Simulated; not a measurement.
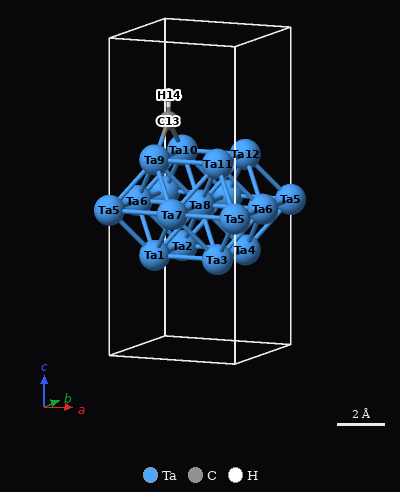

The starting structure (ball-and-stick view of the cell of the calculation, with the vacuum cut short, seen slightly off an axis; atoms are numbered from 1 in the order of the input). An atom can appear more than once, as a periodic image.

# Geometry relaxation of Ta$_{12}$HC (part 1 of 2)

Ta$_{12}$HC (slab, 14 atoms in the cell), computed with DFT LDA, scalar-relativistic, plane waves, PAW, PAW set soft_1, spin-polarised.

The structure derives from an entry of the Crystallography Open Database. The input holds or restrains some coordinates. Forces given for the steps count only the free coordinates. Figures and captions count atoms from 1; the log counts them from 0 in places.

### What the program printed
```
Warning: [file] the record states the generating functional pbe (its physics header spells it `PBE`), which answers neither for hamiltonian.xc's functional nor for the lda family's — results may be inconsistent (PPs are generated against a specific XC)
Warning: [file] the record states the generating functional pbe (its physics header spells it `PBE`), which answers neither for hamiltonian.xc's functional nor for the lda family's — results may be inconsistent (PPs are generated against a specific XC)
Warning: [file] the record states the generating functional pbe (its physics header spells it `PBE`), which answers neither for hamiltonian.xc's functional nor for the lda family's — results may be inconsistent (PPs are generated against a specific XC)
Engine: dft, aarch64-unknown-linux-gnu
Pseudopotentials: kind: paw
Pseudopotential: Ta, paw, valence charge 13, recommended cutoff 420 eV (normal), [file]
Pseudopotential: C, paw, valence charge 4, recommended cutoff 420 eV (normal), [file]
Pseudopotential: H, paw, valence charge 1, recommended cutoff 420 eV (normal), [file]
Functional definition: SPW92
  exchange = slater_x
  correlation = pw_c
Crystal: 14 atoms, lattice volume = 710.336 Å³
Basis set: ecut = 420 eV, 13849 PW (Γ)
Bands: 98, of which v1, the nominal top of the filled ones, is band 81 counted from 1 (80 counted from 0)
Symmetry: 4 space group operations
k-points: 9 of 25
Non-local potential: Ta, projectors of the file, l = 0: 3, l = 1: 2, l = 2: 2, l = 3: 1
Non-local potential: C, projectors of the file, l = 0: 2, l = 1: 2, l = 2: 1
Non-local potential: H, projectors of the file, l = 0: 2, l = 1: 1
PAW form: soft (Blöchl's): semilocal exchange-correlation on the pseudo side does not see the compensation charge
PAW frozen core: Ta, regenerated for the run's functional, and the local potential with it (the file was generated under x = pbe(κ = 0.804, μ = 0.2195149727645171), c = pbe(β = 0.06672455060314922))
PAW frozen core: C, regenerated for the run's functional, and the local potential with it (the file was generated under x = pbe(κ = 0.804, μ = 0.2195149727645171), c = pbe(β = 0.06672455060314922))
PAW one-centre angular grid: Ta, 590 points (default); XC on 64 Gauss nodes
PAW one-centre angular grid: C, 110 points (default); XC on 64 Gauss nodes
PAW one-centre angular grid: H, 110 points (default); XC on 64 Gauss nodes
Initial density: superposition of atomic densities (neutral atoms: chi_scale 0, normalization atom)
Starting moments: Σ|m| = 1 μB on 1 of 14 sites
Initial wavefunctions: pseudopotential atomic-orbital guess
Functional: x = slater, c = lda
SCF iter   1: F=—  HF=-116448.367930 eV  |F-HF|=—  |Δ(HF+E_count)|=         —  Δρ=2.32e-2 (↑2.12e-2 ↓2.32e-2)  dr2=1.01e2  dr2_m=1.06e-1  M=0.397 μB ∫|m|=0.500 μB  β_m=0.50  ethr=3.10e-3  p=0.000 e·Å  D=4.96e-7 V/Å  ΔV_dip=-0.00 eV  dr2_dipole=1.50e0  V_vac-E_F(+/−)=7.24/7.24 eV  ⟨swp⟩=9.9  Hψ=9187  notcnv=0
Mixer restart at iter 1: flushing history
efield: sawtooth ramp at fractional position 0.8347 (placed from the atoms, in the widest stretch of the axis that holds none; the zero of the levels goes with the place), width 0.0400; the density the first Hamiltonian is built on has a dipole p = 0.000 e·Å; the dipole correction subtracts the counter field D = 4.96e-7 V/Å, which shifts the + side's vacuum level by -0.00 eV against the − side's; the planar-averaged density in the ramp window peaks in size at 1.7e-6 e/Å³
preconditioner: auto → LDOS  [metal: Δε(μ)=0.014 eV  Ē_g=4.298 eV  σ=0.100 eV  W_gap=0.08  n_scr=102 (ndim 8)  ℏωp=11.2 eV  f_vac=0.564  D(μ)=18.21/eV (n_scr^D=114)]
spin=Collinear: LDOS preconditioning applied to the charge; magnetization (m = ρ↑ − ρ↓) channel mixes plain (no charge-response kernel on spin).
SCF iter   2: F=—  HF=-116444.953740 eV  |F-HF|=—  |Δ(HF+E_count)|=    3.41e0  Δρ=1.47e-2 (↑1.37e-2 ↓1.47e-2)  dr2=3.93e1  dr2_m=6.52e-2  M=0.235 μB ∫|m|=0.333 μB  β_m=0.51  ethr=3.10e-3  p=0.012 e·Å  D=3.14e-3 V/Å  ΔV_dip=-0.06 eV  dr2_dipole=6.12e-1  V_vac-E_F(+/−)=6.20/6.26 eV  ⟨swp⟩=3.0  Hψ=2917  notcnv=0  defer=140
density mixer auto → msr1: a metal under ldos (density of states about μ 2.21 of a free-electron gas's, 102 screened modes)
SCF iter   3: F=—  HF=-116443.535039 eV  |F-HF|=—  |Δ(HF+E_count)|=    1.42e0  Δρ=6.14e-3 (↑6.14e-3 ↓5.18e-3)  dr2=1.22e0  dr2_m=4.94e-3  M=0.041 μB ∫|m|=0.131 μB  β_m=0.64  ethr=3.10e-3  p=-0.017 e·Å  D=-4.36e-3 V/Å  ΔV_dip=0.09 eV  dr2_dipole=4.93e-4  V_vac-E_F(+/−)=4.68/4.59 eV  ⟨swp⟩=4.2  Hψ=3946  notcnv=0  defer=129
SCF iter   4: F=—  HF=-116443.530822 eV  |F-HF|=—  |Δ(HF+E_count)|=   4.22e-3  Δρ=1.92e-3 (↑1.71e-3 ↓1.92e-3)  dr2=1.06e-1  dr2_m=1.41e-3  M=0.027 μB ∫|m|=0.075 μB  β_m=0.65  ethr=7.55e-4  p=0.001 e·Å  D=3.66e-4 V/Å  ΔV_dip=-0.01 eV  dr2_dipole=2.34e-6  V_vac-E_F(+/−)=4.76/4.77 eV  ⟨swp⟩=2.8  Hψ=2850  notcnv=0  defer=128
SCF iter   5: F=—  HF=-116443.539991 eV  |F-HF|=—  |Δ(HF+E_count)|=         —  Δρ=7.71e-4 (↑7.71e-4 ↓6.13e-4)  dr2=1.68e-2  dr2_m=2.98e-4  M=0.005 μB ∫|m|=0.041 μB  β_m=0.65  ethr=6.59e-5  p=0.020 e·Å  D=5.12e-3 V/Å  ΔV_dip=-0.11 eV  dr2_dipole=3.04e-4  V_vac-E_F(+/−)=4.67/4.77 eV  ⟨swp⟩=2.4  Hψ=2388  notcnv=0  defer=127
SCF iter   6: F=—  HF=-116443.542366 eV  |F-HF|=—  |Δ(HF+E_count)|=   2.38e-3  Δρ=2.63e-4 (↑2.63e-4 ↓2.62e-4)  dr2=2.61e-3  dr2_m=7.78e-5  M=0.001 μB ∫|m|=0.019 μB  β_m=0.83  ethr=1.05e-5  p=0.025 e·Å  D=6.36e-3 V/Å  ΔV_dip=-0.13 eV  dr2_dipole=9.40e-5  V_vac-E_F(+/−)=4.65/4.79 eV  ⟨swp⟩=2.4  Hψ=2420  notcnv=0  defer=128
SCF iter   7: F=—  HF=-116443.542603 eV  |F-HF|=—  |Δ(HF+E_count)|=   2.37e-4  Δρ=1.22e-4 (↑1.22e-4 ↓1.07e-4)  dr2=7.08e-4  dr2_m=2.07e-6  M=-0.001 μB ∫|m|=0.006 μB  β_m=0.71  ethr=1.62e-6  p=0.029 e·Å  D=7.42e-3 V/Å  ΔV_dip=-0.15 eV  dr2_dipole=3.05e-5  V_vac-E_F(+/−)=4.65/4.81 eV  ⟨swp⟩=2.1  Hψ=2435  notcnv=0  defer=128
SCF iter   8: F=—  HF=-116443.542620 eV  |F-HF|=—  |Δ(HF+E_count)|=   1.63e-5  Δρ=2.65e-5 (↑2.65e-5 ↓2.51e-5)  dr2=5.60e-5  dr2_m=3.47e-7  M=-0.001 μB ∫|m|=0.003 μB  β_m=0.82  ethr=4.40e-7  p=0.029 e·Å  D=7.32e-3 V/Å  ΔV_dip=-0.15 eV  dr2_dipole=2.48e-6  V_vac-E_F(+/−)=4.66/4.81 eV  ⟨swp⟩=2.2  Hψ=2426  notcnv=0  defer=128
SCF iter   9: F=—  HF=-116443.542628 eV  |F-HF|=—  |Δ(HF+E_count)|=   8.17e-6  Δρ=7.45e-6 (↑5.96e-6 ↓7.45e-6)  dr2=2.44e-6  dr2_m=5.74e-8  M=-0.000 μB ∫|m|=0.001 μB  β_m=0.75  ethr=3.48e-8  p=0.028 e·Å  D=7.25e-3 V/Å  ΔV_dip=-0.15 eV  dr2_dipole=1.50e-8  V_vac-E_F(+/−)=4.66/4.81 eV  ⟨swp⟩=2.3  Hψ=2400  notcnv=0  defer=128
iter 10 did not close the SCF: its close was put off for the exchange–correlation potential of the local minority spin (scf_convergence_deferred on its scf_iter line)
SCF iter  10: F=-116443.542628 eV  HF=-116443.542628 eV  |F-HF|=1.74e-7  |Δ(HF+E_count)|=   1.63e-7  Δρ=3.16e-6 (↑3.16e-6 ↓2.68e-6)  dr2=3.54e-7  dr2_m=1.44e-8  M=-0.000 μB ∫|m|=0.001 μB  β_m=0.81  ethr=1.52e-9  p=0.028 e·Å  D=7.24e-3 V/Å  ΔV_dip=-0.15 eV  dr2_dipole=4.62e-9  V_vac-E_F(+/−)=4.66/4.81 eV  ⟨swp⟩=14.8  Hψ=8547  notcnv=0
SCF iter  11: F=-116443.542628 eV  HF=-116443.542628 eV  |F-HF|=1.38e-8  |Δ(HF+E_count)|=   3.50e-7  Δρ=9.33e-7 (↑9.33e-7 ↓7.85e-7)  dr2=4.67e-8  dr2_m=1.95e-9  M=-0.000 μB ∫|m|=0.000 μB  ethr=2.20e-10  p=0.028 e·Å  D=7.24e-3 V/Å  ΔV_dip=-0.15 eV  dr2_dipole=1.35e-9  V_vac-E_F(+/−)=4.66/4.81 eV  ⟨swp⟩=1.0  Hψ=4198  notcnv=0
WARN: the starting moments were not kept: the SCF closed with an absolute magnetisation of 2.4e-4 μB, where they sum to 1 μB in size (1 site). That is at most 0.1 of that sum. Measured as dr2_m measures the in/out step, that magnetisation stands 2.1e-9 eV from none, at or under the dr2_threshold of 1.6e-5 eV: it is no larger than a step whose dr2_m would equal this threshold. The system may hold no moment; this SCF shows only that its start led to no more than that. To try another start: raise the starting moments (crystal.atoms[].spin, magnetization.per_species, magnetization.initial_magnetization, or on a non-collinear deck that types none of these the spinor_matrix: blocks that start its atoms; where the total moment is fixed, keep their sum and leave initial_magnetization as it is; typed ones take the place of any that the run laid by itself, positive ones on a crystal's lanthanoids without a Hubbard term where scf.initial_density.shell_occupations: [] is typed) or, if the notice of its spin-set hold's release reads "site moments contracting" or "site moments show no strong build", lengthen the hold (scf.mixing.spin_hold: { on: { confirm: 4 } }). Each may lead to a state that holds a moment. A second SCF, from the converged charge density, with the starting moments and any scf.initial_density.shell_occupations laid on it anew, would have followed, and was not run: the deck does not ask for one (magnetization.retry_lost_moments is false, the default). To let it run, set magnetization.retry_lost_moments: true and run the deck again, where that key's refused combinations let it; where memory then withholds it, that run's warning says so.
SCF 1 converged in 11 iterations: F = -116443.542628 eV  dr2 = 4.67e-8
  greatest PAW one-centre occupation: 0.999 electrons in one spin orbital (limit 2), on the Ta atom at site 4 (counted from 0), in its partial waves of l = 0
relax step   1: F+E_penalty+E_count = -116443.54262835 eV  Δ(F+E_penalty+E_count) = +0.000e0 eV  max|allowed force component| = 5.374e-1 eV/Å  Δτ_max = 0.0000 Å  (11 SCF iters, dr2 threshold 1.56e-5 eV, accepted)
Initial density: handed on by an earlier stage of this run
Starting moments: Σ|m| = 1 μB on 1 of 14 sites; this step starts from the density that it was given
Initial wavefunctions: those handed on with the density
iter 1 solved again at ethr=7.97e-6 eV; its pass at ethr=3.10e-3 eV (dr2=1.28e-2 eV) is discarded
SCF iter   1: F=—  HF=-116443.549332 eV  |F-HF|=—  |Δ(HF+E_count)|=         —  Δρ=7.73e-4 (↑6.89e-4 ↓7.73e-4)  dr2=1.14e-2  dr2_m=5.17e-4  M=0.000 μB ∫|m|=0.007 μB  β_m=0.30  ethr=7.97e-6  p=0.028 e·Å  D=7.24e-3 V/Å  ΔV_dip=-0.15 eV  dr2_dipole=2.62e-4  V_vac-E_F(+/−)=4.66/4.81 eV  ⟨swp⟩=2.0  Hψ=4719  notcnv=0  defer=51
efield: sawtooth ramp at fractional position 0.8347 (handed on by an earlier solve), width 0.0400; the density the first Hamiltonian is built on has a dipole p = 0.028 e·Å; the dipole correction subtracts the counter field D = 7.24e-3 V/Å, which shifts the + side's vacuum level by -0.15 eV against the − side's; the planar-averaged density in the ramp window peaks in size at 4.1e-6 e/Å³
preconditioner: auto → LDOS  [metal: Δε(μ)=0.014 eV  Ē_g=3.713 eV  σ=0.100 eV  W_gap=0.08  n_scr=76 (ndim 8)  ℏωp=11.2 eV  f_vac=0.575  D(μ)=14.03/eV (n_scr^D=84)]
spin=Collinear: LDOS preconditioning applied to the charge; magnetization (m = ρ↑ − ρ↓) channel mixes plain (no charge-response kernel on spin).
SCF iter   2: F=—  HF=-116443.550278 eV  |F-HF|=—  |Δ(HF+E_count)|=   9.45e-4  Δρ=5.04e-4 (↑4.57e-4 ↓5.04e-4)  dr2=4.32e-3  dr2_m=2.79e-4  M=0.000 μB ∫|m|=0.005 μB  β_m=0.48  ethr=7.10e-6  p=0.031 e·Å  D=7.78e-3 V/Å  ΔV_dip=-0.16 eV  dr2_dipole=1.75e-4  V_vac-E_F(+/−)=4.65/4.81 eV  ⟨swp⟩=2.0  Hψ=2282  notcnv=0  defer=51
density mixer auto → msr1: a metal under ldos (density of states about μ 2.21 of a free-electron gas's, 102 screened modes)
SCF iter   3: F=—  HF=-116443.550332 eV  |F-HF|=—  |Δ(HF+E_count)|=   5.39e-5  Δρ=1.47e-4 (↑1.38e-4 ↓1.47e-4)  dr2=4.96e-4  dr2_m=3.59e-5  M=-0.000 μB ∫|m|=0.002 μB  β_m=0.65  ethr=2.69e-6  p=0.033 e·Å  D=8.34e-3 V/Å  ΔV_dip=-0.17 eV  dr2_dipole=4.69e-5  V_vac-E_F(+/−)=4.64/4.81 eV  ⟨swp⟩=2.8  Hψ=2437  notcnv=0  defer=50
SCF iter   4: F=—  HF=-116443.550347 eV  |F-HF|=—  |Δ(HF+E_count)|=   1.54e-5  Δρ=2.33e-5 (↑2.03e-5 ↓2.33e-5)  dr2=1.80e-5  dr2_m=7.54e-7  M=-0.000 μB ∫|m|=0.001 μB  β_m=0.70  ethr=3.08e-7  p=0.033 e·Å  D=8.42e-3 V/Å  ΔV_dip=-0.17 eV  dr2_dipole=1.78e-6  V_vac-E_F(+/−)=4.64/4.81 eV  ⟨swp⟩=2.4  Hψ=2371  notcnv=0  defer=50
SCF iter   5: F=-116443.550359 eV  HF=-116443.550359 eV  |F-HF|=1.62e-7  |Δ(HF+E_count)|=   1.19e-5  Δρ=6.40e-6 (↑6.40e-6 ↓6.25e-6)  dr2=2.61e-6  dr2_m=6.46e-9  M=-0.000 μB ∫|m|=0.000 μB  ethr=1.12e-8  p=0.033 e·Å  D=8.46e-3 V/Å  ΔV_dip=-0.18 eV  dr2_dipole=2.26e-7  V_vac-E_F(+/−)=4.63/4.81 eV  ⟨swp⟩=10.6  Hψ=7047  notcnv=0
the starting moments were not kept: the SCF closed with an absolute magnetisation of 2.2e-4 μB, where they sum to 1 μB in size (1 site). That is at most 0.1 of that sum. Measured as dr2_m measures the in/out step, that magnetisation stands 1.0e-9 eV from none, at or under the dr2_threshold of 1.8e-5 eV: it is no larger than a step whose dr2_m would equal this threshold.
SCF 2 converged in 5 iterations: F = -116443.550359 eV  dr2 = 2.61e-6
  greatest PAW one-centre occupation: 0.999 electrons in one spin orbital (limit 2), on the Ta atom at site 6 (counted from 0), in its partial waves of l = 0
relax step   2: F+E_penalty+E_count = -116443.55035919 eV  Δ(F+E_penalty+E_count) = -7.731e-3 eV  max|allowed force component| = 4.224e-2 eV/Å  Δτ_max = 0.0300 Å  (5 SCF iters, dr2 threshold 1.80e-5 eV, accepted)
SCF iter   1: F=—  HF=-116443.550379 eV  |F-HF|=—  |Δ(HF+E_count)|=         —  Δρ=2.44e-5 (↑1.72e-5 ↓2.44e-5)  dr2=1.56e-5  dr2_m=4.01e-7  M=-0.000 μB ∫|m|=0.000 μB  β_m=0.65  ethr=3.07e-8  p=0.033 e·Å  D=8.46e-3 V/Å  ΔV_dip=-0.18 eV  dr2_dipole=8.98e-7  V_vac-E_F(+/−)=4.63/4.81 eV  ⟨swp⟩=3.0  Hψ=2824  notcnv=0
efield: sawtooth ramp at fractional position 0.8347 (handed on by an earlier solve), width 0.0400; the density the first Hamiltonian is built on has a dipole p = 0.033 e·Å; the dipole correction subtracts the counter field D = 8.46e-3 V/Å, which shifts the + side's vacuum level by -0.18 eV against the − side's; the planar-averaged density in the ramp window peaks in size at 4.2e-6 e/Å³
preconditioner: auto → LDOS  [metal: Δε(μ)=0.011 eV  Ē_g=3.714 eV  σ=0.100 eV  W_gap=0.06  n_scr=76 (ndim 8)  ℏωp=11.2 eV  f_vac=0.575  D(μ)=14.14/eV (n_scr^D=84)]
spin=Collinear: LDOS preconditioning applied to the charge; magnetization (m = ρ↑ − ρ↓) channel mixes plain (no charge-response kernel on spin).
SCF iter   2: F=—  HF=-116443.550378 eV  |F-HF|=—  |Δ(HF+E_count)|=   1.45e-6  Δρ=1.51e-5 (↑1.24e-5 ↓1.51e-5)  dr2=7.06e-6  dr2_m=7.64e-8  M=-0.000 μB ∫|m|=0.000 μB  β_m=0.54  ethr=9.72e-9  p=0.033 e·Å  D=8.49e-3 V/Å  ΔV_dip=-0.18 eV  dr2_dipole=5.59e-7  V_vac-E_F(+/−)=4.63/4.81 eV  ⟨swp⟩=2.0  Hψ=2417  notcnv=0
density mixer auto → msr1: a metal under ldos (density of states about μ 2.21 of a free-electron gas's, 102 screened modes)
SCF iter   3: F=—  HF=-116443.550378 eV  |F-HF|=—  |Δ(HF+E_count)|=   6.01e-8  Δρ=3.91e-6 (↑3.91e-6 ↓3.42e-6)  dr2=3.73e-7  dr2_m=2.85e-8  M=-0.000 μB ∫|m|=0.000 μB  β_m=0.67  ethr=4.38e-9  p=0.034 e·Å  D=8.54e-3 V/Å  ΔV_dip=-0.18 eV  dr2_dipole=4.53e-8  V_vac-E_F(+/−)=4.63/4.81 eV  ⟨swp⟩=2.3  Hψ=2356  notcnv=0
iter 4 did not close the SCF: its close was put off for a magnetic moment that had not settled (scf_convergence_deferred on its scf_iter line)
SCF iter   4: F=-116443.550378 eV  HF=-116443.550378 eV  |F-HF|=1.27e-8  |Δ(HF+E_count)|=   6.45e-7  Δρ=1.36e-6 (↑1.24e-6 ↓1.36e-6)  dr2=4.58e-8  dr2_m=6.85e-9  M=-0.000 μB ∫|m|=0.000 μB  β_m=0.69  ethr=6.21e-11  p=0.034 e·Å  D=8.56e-3 V/Å  ΔV_dip=-0.18 eV  dr2_dipole=7.60e-10  V_vac-E_F(+/−)=4.63/4.81 eV  ⟨swp⟩=5.4  Hψ=7102  notcnv=0
iter 5 did not close the SCF: its close was put off for a magnetic moment that had not settled (scf_convergence_deferred on its scf_iter line)
SCF iter   5: F=-116443.550378 eV  HF=-116443.550378 eV  |F-HF|=2.76e-10  |Δ(HF+E_count)|=   4.21e-8  Δρ=4.30e-7 (↑4.01e-7 ↓4.30e-7)  dr2=3.21e-9  dr2_m=6.43e-10  M=0.000 μB ∫|m|=0.000 μB  β_m=0.76  ethr=2.84e-11  p=0.034 e·Å  D=8.56e-3 V/Å  ΔV_dip=-0.18 eV  dr2_dipole=5.54e-11  V_vac-E_F(+/−)=4.63/4.81 eV  ⟨swp⟩=2.0  Hψ=5025  notcnv=0
SCF iter   6: F=-116443.550378 eV  HF=-116443.550378 eV  |F-HF|=4.37e-10  |Δ(HF+E_count)|=   1.53e-9  Δρ=8.17e-8 (↑8.17e-8 ↓7.34e-8)  dr2=1.93e-10  dr2_m=4.33e-12  M=0.000 μB ∫|m|=0.000 μB  ethr=1.99e-12  p=0.034 e·Å  D=8.57e-3 V/Å  ΔV_dip=-0.18 eV  dr2_dipole=4.64e-14  V_vac-E_F(+/−)=4.63/4.81 eV  ⟨swp⟩=1.0  Hψ=4210  notcnv=0
the starting moments were not kept: the SCF closed with an absolute magnetisation of 4.2e-6 μB, where they sum to 1 μB in size (1 site). That is at most 0.1 of that sum. Measured as dr2_m measures the in/out step, that magnetisation stands 4.5e-13 eV from none, at or under the dr2_threshold of 1.0e-7 eV: it is no larger than a step whose dr2_m would equal this threshold.
SCF 3 converged in 6 iterations: F = -116443.550378 eV  dr2 = 1.93e-10
relax step   3: F+E_penalty+E_count = -116443.55037849 eV  Δ(F+E_penalty+E_count) = -1.930e-5 eV  max|allowed force component| = 6.631e-3 eV/Å  Δτ_max = 0.0009 Å  (6 SCF iters, accepted)
```

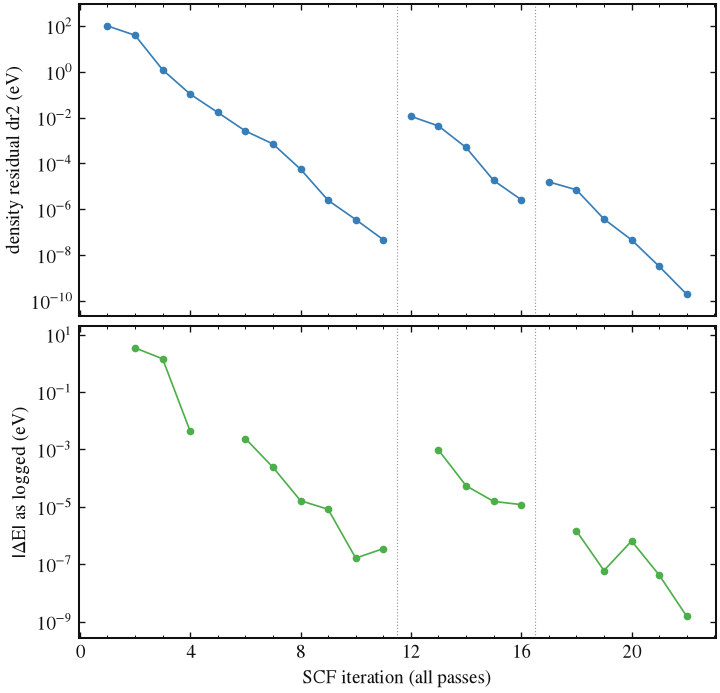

Convergence of the self-consistent field: density residual dr2 and size of the energy change against the SCF iteration. The dotted lines part the SCF passes of the relaxation: geometry steps, rejected trials and re-solves on a re-selected basis. The passes take 11, 5 and 6 iterations.

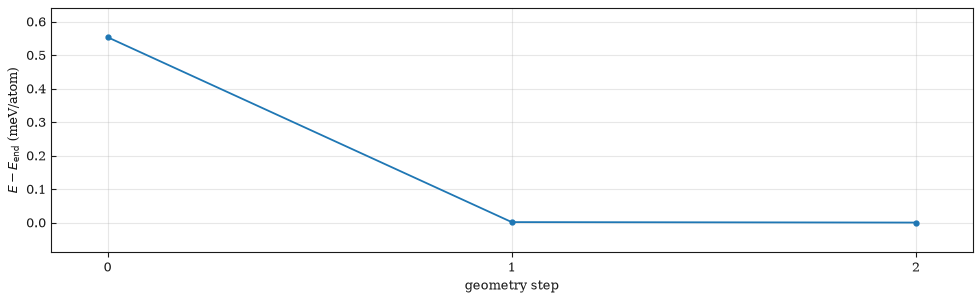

Progress of the restrained relaxation, step by step (the first geometry is step 0 here and step 1 in the log).

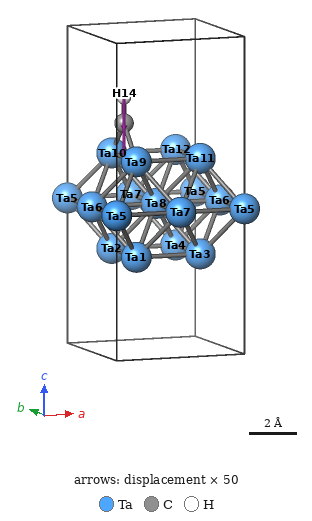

The starting structure with the displacements as pink arrows, magnified 50 times (ball-and-stick view of the cell of the calculation, with the vacuum cut short, seen slightly off an axis). The energy falls by 0.6 meV per atom in 2 geometry steps. Largest force component: 0.54 eV/Å at the start, 0.0066 eV/Å at the end. C13 moves most: 0.031 Å. Largest moves by element: C 0.031 Å, H 0.029 Å. Ta stays in place. The cell doesn't change. Distances before and after: Ta10–C13 2.082 → 2.060 Å. (Atoms are counted from 1 in the order of the input.)

```
SCF converged after 6 iterations
Magnetization: 0.0000 μB (80.5000 up, 80.5000 down)
Absolute magnetization: 0.0000 μB (∫|ρ↑−ρ↓|, with the PAW one-centre terms)
Spin contamination: 0.0000 ħ² per cell (⟨S²⟩ above its minimum at these occupations)
Per-site moments (μB) at R_I (Å): [(1.6870882623857886e-7, 1.2050048212514657), (1.6870882623857854e-7, 1.2050048212514655), (-5.782069653917298e-8, 1.2050048212514655), (-5.782069653917303e-8, 1.2050048212514652), (2.0774330384464246e-7, 1.2049604434861025), (2.1074744983491335e-7, 1.2049604434861025), (2.077433039004826e-7, 1.2049604434861025), (2.1074744984173104e-7, 1.2049604434861028), (-2.0939898350253567e-7, 0.8496255377622438), (-2.093989835025359e-7, 0.8496255377622438), (-3.182498126686256e-8, 1.2049604434861025), (-3.1824981266862256e-8, 1.2049604434861025), (1.2446415119360475e-7, 0.4544420754992762), (-6.304347063953596e-8, 0.4544420754992762)]
Free energy (F): -116443.550378 eV
Harris-Foulkes:  -116443.550378 eV  (|F-HF|=4.37e-10)
Internal energy: -116443.479695 eV  (E = F + TS)
E sigma→0 (E₀):  -116443.515037 eV
Entropy (-TS):   -0.070684 eV (-5.049 meV/atom)
Fermi energy:    2.717601 eV
```

The LDA relaxation behind this (14 atoms in its input) took 3.6 min on 4 threads of Arm Neoverse N1, with a peak memory of 2 GiB. The command was `dft run input.yaml --threads 4 --pin off --max-ram 12288MiB --backend cpu --events-out ev --progress --plain --runs-dir out`. The host was shared, so the time is rough. The program was a development build.
